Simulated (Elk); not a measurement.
**How all numerical settings together moves the magnetism of CrAgS2**

Aim: see how far moments and order energies of CrAgS2 move with all numerical settings together, and what each rung costs.

Program: Elk 11.2.3 (patched build). Level of theory: PBEsol; all-electron APW+lo, Dirac cores, scalar-relativistic bands. Results are calculated unless marked as measured.

The database entry behind the starting cell differs from later determinations by our own check (c about 0.3 % short), so it need not match the best structure at ambient conditions.

## (1) Starting point

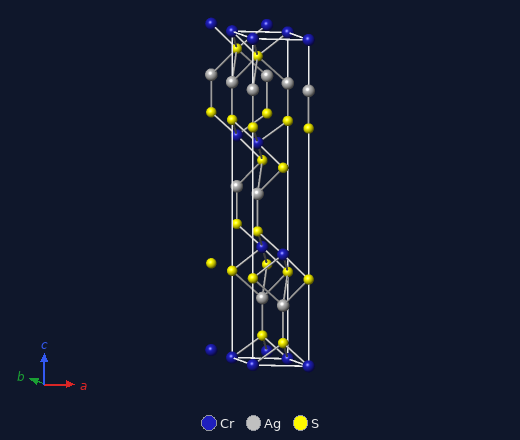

The starting structure, seen slightly off an axis (chromium blue, silver light grey, sulfur yellow). 1×2×1 cells are drawn. This picture shows the conventional cell, with its axes. Bonds to atoms that aren't drawn are left out. Some periodic images of atoms are drawn too.

## (2) Rung 1 (rgkmax 5, mesh 4×4×4), start ferro +

Several settings change at once from rung to rung, from a quick look to a careful run; the headings and inputs name them.

Moments are seeded by fields in the spheres (the last three columns under atoms), set against the wanted direction and reduced each loop.

File elk.in:

```
tasks
  0

xctype
  22

rgkmax
  5.0

nempty
  4

swidth
  0.003

reducebf
  0.6

epsengy
  1e-05

maxscl
  100

lmaxi
  3

lmaxapw
  6

lmaxo
  4

gmaxvr
  10.0

spinpol
  .true.

sppath
  './'

avec
  3.30456407413 1.90789095769 12.90116025282
  -3.30456407413 1.90789095769 12.90116025282
  0.00000000000 -3.81578191558 12.90116025282

atoms
  3
  'Cr.in'
  1
  0.0000000000 0.0000000000 0.0000000000   0.000000 0.000000 -0.450000
  'Ag.in'
  1
  0.1560000000 0.1560000000 0.1560000000   0.000000 0.000000 0.000000
  'S.in'
  2
  0.2713000000 0.2713000000 0.2713000000   0.000000 0.000000 0.000000
  0.7341000000 0.7341000000 0.7341000000   0.000000 0.000000 0.000000

ngridk
  4 4 4
```

Command:

```console
> OMP_NUM_THREADS=2 elk
```

Numbers of over 12 decimals in the logs are rounded to 6 here.

What it wrote:

```text
Warning(init1): few empty states an atom for a second variation :    4.000000000
 they are its basis, with spin, DFT+U, afieldc (12 by default), in Hartree-Fock and RDMFT; 30 and more for pressures
Warning(gndstate): core states of species 3 leak from the muffin-tin :   0.2287459816E-03

--- INFO.OUT ---
┌─────────────────────────┐
│ Elk code version 11.2.3 │
└─────────────────────────┘

All units are atomic (Hartree, Bohr, etc.)

┌─────────────────────────────────────────────────┐
│ Ground-state run starting from atomic densities │
└─────────────────────────────────────────────────┘

Lattice vectors :
   3.304564074       1.907890958       12.90116025
  -3.304564074       1.907890958       12.90116025
   0.000000000      -3.815781916       12.90116025

Species : 1 (Cr)
 parameters loaded from : Cr.in
 name : chromium
 nuclear charge    :   -24.00000000
 electronic charge :    24.00000000
 atomic mass :    94783.09202
 muffin-tin radius :    2.400000000
 number of radial points in muffin-tin :    993
 inner part over the whole radius :   0.9857795597E-02
 number on inner part of muffin-tin    :    699
 approximate nuclear radius :   0.6987106690E-04
 number of mesh points to nuclear radius :    328
 atomic positions (lattice), magnetic fields (Cartesian) :
  1 :   0.00000000  0.00000000  0.00000000    0.00000000  0.00000000 -0.45000000

Species : 2 (Ag)
 parameters loaded from : Ag.in
 name : silver
 nuclear charge    :   -47.00000000
 electronic charge :    47.00000000
 atomic mass :    196631.6998
 muffin-tin radius :    2.390110305
 number of radial points in muffin-tin :   1193
 inner part over the whole radius :   0.9978085472E-02
 number on inner part of muffin-tin    :    848
 approximate nuclear radius :   0.8648227117E-04
 number of mesh points to nuclear radius :    427
 atomic positions (lattice), magnetic fields (Cartesian) :
  1 :   0.15600000  0.15600000  0.15600000    0.00000000  0.00000000  0.00000000

Species : 3 (S)
 parameters loaded from : S.in
 name : sulphur
 nuclear charge    :   -16.00000000
 electronic charge :    16.00000000
 atomic mass :    58450.91931
 muffin-tin radius :    2.022401027
 number of radial points in muffin-tin :    793
 inner part over the whole radius :   0.9951989688E-02
 number on inner part of muffin-tin    :    553
 approximate nuclear radius :   0.6195814986E-04
 number of mesh points to nuclear radius :    252
 atomic positions (lattice), magnetic fields (Cartesian) :
  1 :   0.27130000  0.27130000  0.27130000    0.00000000  0.00000000  0.00000000
  2 :   0.73410000  0.73410000  0.73410000    0.00000000  0.00000000  0.00000000

Total number of atoms per unit cell :    4
Total muffin-tin volume :    184.3967363
 ratio of muffin-tin to unit cell volume :   0.3778378688

Spin treatment :
 spin-polarised
 global magnetic field (Cartesian) :    0.000000000       0.000000000       0.000000000
 collinear magnetisation in z-direction

Number of Bravais lattice symmetries :   12
Number of crystal symmetries         :    6
Crystal has no inversion symmetry
Complex Hermitian eigensolver will be used

k-point grid :      4     4     4
k-point offset :    0.000000000       0.000000000       0.000000000
k-point set is reduced with full crystal symmetry group
Total number of k-points :       20

Muffin-tin radius times maximum |G+k| :    5.000000000
 using average radius
Maximum |G+k| for APW functions       :    2.263746282
Maximum (1/2)|G+k|²                   :    2.562273614
Maximum |G| for potential and density :    10.00000000
Constant for pseudocharge density :    6
 order of it for each species :   11  11  11
 order of it for pair densities of each species (exact exchange by exxq0 0: 11) :    4   4   4
Radial integration step length :    1

G-vector grid sizes :     45    45    45
Number of G-vectors :     8237

Maximum angular momentum used for
 APW functions            :    6
 outer part of muffin-tin :    4
 inner part of muffin-tin :    3

Number of empty states         :     16
Total number of valence states :     78
Total number of core states    :     58

Third-order local-orbitals added for an l without core states : T
Total number of local-orbitals :     51

Exchange-correlation functional :     22     0     0
 PBEsol, Phys. Rev. Lett. 100, 136406 (2008)
 gradient requirement :    1
 generalised gradient approximation (GGA)

Smearing type :    3
 Fermi-Dirac
Smearing width :   0.3000000000E-02
Effective electronic temperature (K) :    947.3250744

Mixing type :    3
 Broyden mixing, J. Phys. A: Math. Gen. 17, L317 (1984)

Kohn-Sham potential initialised from atomic data

┌──────────────────────────────┐
│ Self-consistent loop started │
└──────────────────────────────┘

┌─────────────────┐
│ Loop number : 1 │
└─────────────────┘

Energies :
 Fermi                       :     0.173835
 sum of occupied eigenvalues :     -4246.1607274943
 electron kinetic            :      7412.1284891315
 core electron kinetic       :      7098.6185611765
 Coulomb                     :     -14330.170226901
 Coulomb potential           :     -11355.186478727
 nuclear-nuclear             :     -846.47320593699
 electron-nuclear            :     -15634.774186260
 Hartree                     :      2151.0771652967
 Madelung                    :     -8652.5769875370
 xc potential                :     -303.02331628865
 xc effective B-field        :    -0.71649578314721E-01
 external B-field            :      0.000000
 exchange                    :     -238.18440298722
 correlation                 :     -5.532803
 electron entropic           :    -0.29653199018473E-02
 total energy                :     -7161.7619092059
 (external B-field energy excluded from total)

Density of states at Fermi energy :    105.9560390
 (states/Hartree/unit cell)

Estimated indirect band gap :   0.3778048657E-03
 from k-point 14 to k-point 3
Estimated direct band gap   :   0.3818635393E-02
 at k-point 16

Charges :
 core                        :    58.00000000
 valence                     :    45.00000000
 interstitial                :    7.803322748
 muffin-tins (core leakage)
  species : 1 (Cr)
   atom 1                    :    21.67308639     ( -0.2234871026E-06)
  species : 2 (Ag)
   atom 1                    :    45.04238234     ( -0.3151946153E-06)
  species : 3 (S)
   atom 1                    :    14.28461846     (  0.2340261370E-03)
   atom 2                    :    14.19659006     (  0.2334513087E-03)
 total in muffin-tins        :    95.19667725
 total calculated charge     :    102.9955433
 total charge                :    103.0000000
 error                       :   0.4456744187E-02

Moments :
 interstitial                :   0.2727957014
 muffin-tins
  species : 1 (Cr)
   atom 1                    :    1.853832231
  species : 2 (Ag)
   atom 1                    :   0.2194630410E-01
  species : 3 (S)
   atom 1                    :  -0.7348522350E-02
   atom 2                    :   0.3714621541E-02
 total in muffin-tins        :    1.872144635
 total moment                :    2.144940336

[... earlier loops left out ...]

┌──────────────────┐
│ Loop number : 22 │
└──────────────────┘

Energies :
 Fermi                       :     0.199769
 sum of occupied eigenvalues :     -4243.2369450096
 electron kinetic            :      7422.5627766569
 core electron kinetic       :      7098.3729611618
 Coulomb                     :     -14339.464273133
 Coulomb potential           :     -11344.873405279
 nuclear-nuclear             :     -846.47320593699
 electron-nuclear            :     -15663.765925916
 Hartree                     :      2170.7748587204
 Madelung                    :     -8667.0275704934
 xc potential                :     -320.76447567014
 xc effective B-field        :    -0.161841
 external B-field            :      0.000000
 exchange                    :     -239.13902135065
 correlation                 :     -5.538386
 electron entropic           :    -0.18425429899373E-03
 total energy                :     -7161.5790882597
 (external B-field energy excluded from total)

Density of states at Fermi energy :    3.789359823
 (states/Hartree/unit cell)

Estimated indirect band gap :   0.2131921751E-01
 from k-point 4 to k-point 8
Estimated direct band gap   :   0.2274936556E-01
 at k-point 12

Charges :
 core                        :    58.00000000
 valence                     :    45.00000000
 interstitial                :    7.209074972
 muffin-tins (core leakage)
  species : 1 (Cr)
   atom 1                    :    22.66565567     ( -0.2234880796E-06)
  species : 2 (Ag)
   atom 1                    :    45.30059277     ( -0.3154614134E-06)
  species : 3 (S)
   atom 1                    :    13.92908043     (  0.2287459816E-03)
   atom 2                    :    13.89559616     (  0.2279999256E-03)
 total in muffin-tins        :    95.79092503
 total calculated charge     :    102.9959641
 total charge                :    103.0000000
 error                       :   0.4035870835E-02

Moments :
 interstitial                :   0.2525574510
 muffin-tins
  species : 1 (Cr)
   atom 1                    :    2.819218435
  species : 2 (Ag)
   atom 1                    :   0.1007111092E-01
  species : 3 (S)
   atom 1                    :  -0.6199881352E-01
   atom 2                    :  -0.2398576401E-01
 total in muffin-tins        :    2.743304968
 total moment                :    2.995862419

┌──────────────────────────────┐
│ Self-consistent loop stopped │
└──────────────────────────────┘

Warning : core states of species 3 leak from the muffin-tin :   0.2287459816E-03

Wrote STATE.OUT
```

Elapsed: 55 s, on 2 threads of Arm Neoverse V2, shared host; peak memory 0.2 GiB; 1.8 min of CPU time.

Spin moment in the muffin-tin sphere by atom:

```csv
atom,spin moment in the muffin-tin sphere (μB)
Cr1,2.82
Ag2,0.01
S3,-0.06
S4,-0.02
```

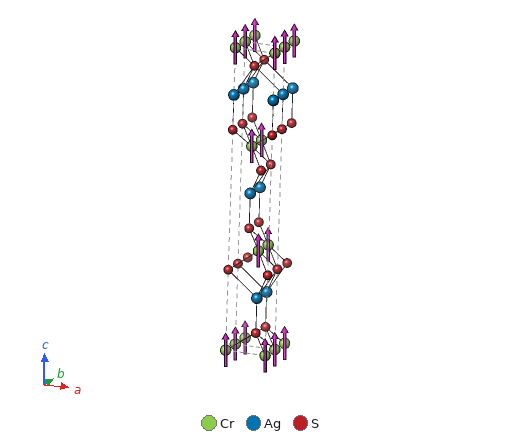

Spin moment in the muffin-tin sphere as arrows, the longest 2.82 μB. Up and down stand for the sign. Arrows give size and sign along the axis of quantisation, drawn up and down the page. Bonds to atoms that aren't drawn are left out. 1×2×1 conventional cells are drawn. Some periodic images of atoms are drawn too.

This step gave:

| Quantity | Value |
| --- | --- |
| magnetization | 2.996 μB |
| final state | ferromagnetic |

After 22 cycles the largest moment stands at 2.82 μB.

## (3) Rung 2 (rgkmax 6, mesh 4×4×4), start ferro +

elk.in: that of step 2 with these lines changed.

```diff
@@ -7,6 +7,6 @@
 rgkmax
-  5.0
+  6.0
 
 nempty
-  4
+  6
 
@@ -31,6 +31,6 @@
 lmaxo
-  4
+  6
 
 gmaxvr
-  10.0
+  12.0
```

Command:

```console
> OMP_NUM_THREADS=2 elk
```

What it wrote:

```text
Warning(init1): few empty states an atom for a second variation :    6.000000000
 they are its basis, with spin, DFT+U, afieldc (12 by default), in Hartree-Fock and RDMFT; 30 and more for pressures
Warning(gndstate): core states of species 3 leak from the muffin-tin :   0.2305698340E-03

--- INFO.OUT ---
┌─────────────────────────┐
│ Elk code version 11.2.3 │
└─────────────────────────┘

All units are atomic (Hartree, Bohr, etc.)

┌─────────────────────────────────────────────────┐
│ Ground-state run starting from atomic densities │
└─────────────────────────────────────────────────┘

Lattice vectors :
   3.304564074       1.907890958       12.90116025
  -3.304564074       1.907890958       12.90116025
   0.000000000      -3.815781916       12.90116025

Species : 1 (Cr)
 muffin-tin radius :    2.400000000
 atomic positions (lattice), magnetic fields (Cartesian) :
  1 :   0.00000000  0.00000000  0.00000000    0.00000000  0.00000000 -0.45000000

Species : 2 (Ag)
 muffin-tin radius :    2.390110305
 atomic positions (lattice), magnetic fields (Cartesian) :
  1 :   0.15600000  0.15600000  0.15600000    0.00000000  0.00000000  0.00000000

Species : 3 (S)
 muffin-tin radius :    2.022401027
 atomic positions (lattice), magnetic fields (Cartesian) :
  1 :   0.27130000  0.27130000  0.27130000    0.00000000  0.00000000  0.00000000
  2 :   0.73410000  0.73410000  0.73410000    0.00000000  0.00000000  0.00000000

Total number of atoms per unit cell :    4
Total muffin-tin volume :    184.3967363
 ratio of muffin-tin to unit cell volume :   0.3778378688

Spin treatment :
 spin-polarised
 global magnetic field (Cartesian) :    0.000000000       0.000000000       0.000000000
 collinear magnetisation in z-direction

[...]
nuclear-nuclear             :     -846.47321686693
 electron-nuclear            :     -15663.998596557
 Hartree                     :      2171.1015844053
 Madelung                    :     -8667.9670527010
 xc potential                :     -320.78586315363
 xc effective B-field        :    -0.164357
 external B-field            :      0.000000
 exchange                    :     -239.16061252836
 correlation                 :     -5.535748
 electron entropic           :    -0.11141504836966E-03
 total energy                :     -7161.7733759294
 (external B-field energy excluded from total)

Density of states at Fermi energy :    2.047027100
 (states/Hartree/unit cell)

Estimated indirect band gap :   0.2445258096E-01
 from k-point 4 to k-point 8
Estimated direct band gap   :   0.2944886565E-01
 at k-point 7

Charges :
 core                        :    58.00000000
 valence                     :    45.00000000
 interstitial                :    6.959651688
 muffin-tins (core leakage)
  species : 1 (Cr)
   atom 1                    :    22.71186986     ( -0.2234882661E-06)
  species : 2 (Ag)
   atom 1                    :    45.39207948     ( -0.3155113788E-06)
  species : 3 (S)
   atom 1                    :    13.98288309     (  0.2305698340E-03)
   atom 2                    :    13.95351588     (  0.2298788563E-03)
 total in muffin-tins        :    96.04034831
 total calculated charge     :    102.9981612
 total charge                :    103.0000000
 error                       :   0.1838763850E-02

Moments :
 interstitial                :   0.2280279559
 muffin-tins
  species : 1 (Cr)
   atom 1                    :    2.837696096
  species : 2 (Ag)
   atom 1                    :   0.1444130497E-01
  species : 3 (S)
   atom 1                    :  -0.5913371302E-01
   atom 2                    :  -0.2376623105E-01
 total in muffin-tins        :    2.769237457
 total moment                :    2.997265413

┌──────────────────────────────┐
│ Self-consistent loop stopped │
└──────────────────────────────┘

Warning : core states of species 3 leak from the muffin-tin :   0.2305698340E-03

Wrote STATE.OUT
```

Elapsed: 1.8 min, on 2 threads; peak memory 0.28 GiB; 3.5 min of CPU time.

Spin moment in the muffin-tin sphere by atom:

```csv
atom,spin moment in the muffin-tin sphere (μB)
Cr1,2.84
Ag2,0.01
S3,-0.06
S4,-0.02
```

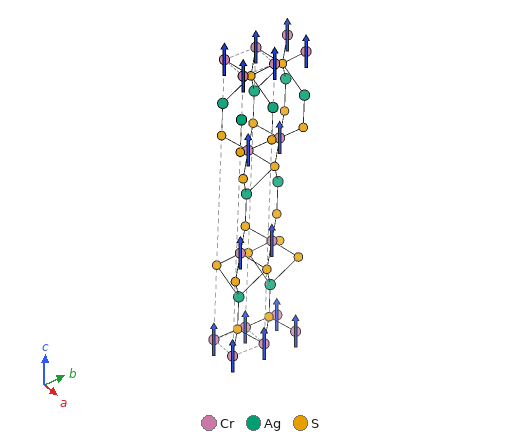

Spin moment in the muffin-tin sphere as arrows, the longest 2.84 μB. Up and down stand for the sign. Arrows give size and sign along the axis of quantisation, drawn up and down the page. Bonds to atoms that aren't drawn are left out. 1×2×1 conventional cells are drawn. Some periodic images of atoms are drawn too.

Read from the output:

```yaml
magnetization: 2.997 μB
final_state: ferromagnetic
```

The largest moment moves by +0.02 μB from rung 1, at 2.0 times its CPU time.

[end of part 1 of 2]

[Logs and program files are shortened in this print: banners, set-up blocks, solver, clock and traceback lines can be left out without a mark of their own.]

[Logs are printed without paths, hosts, clocks, repeated set-up lines and the standing remarks that a program may print on its own settings, such as how far it seeks lower states.]

[Hosts, paths, dates, database ids (printed as entryN), source tags and the programs' standing remarks are cut or masked in the printed files.]

[Where a cell is said to come from a database of computed structures, the database is the Materials Project.]
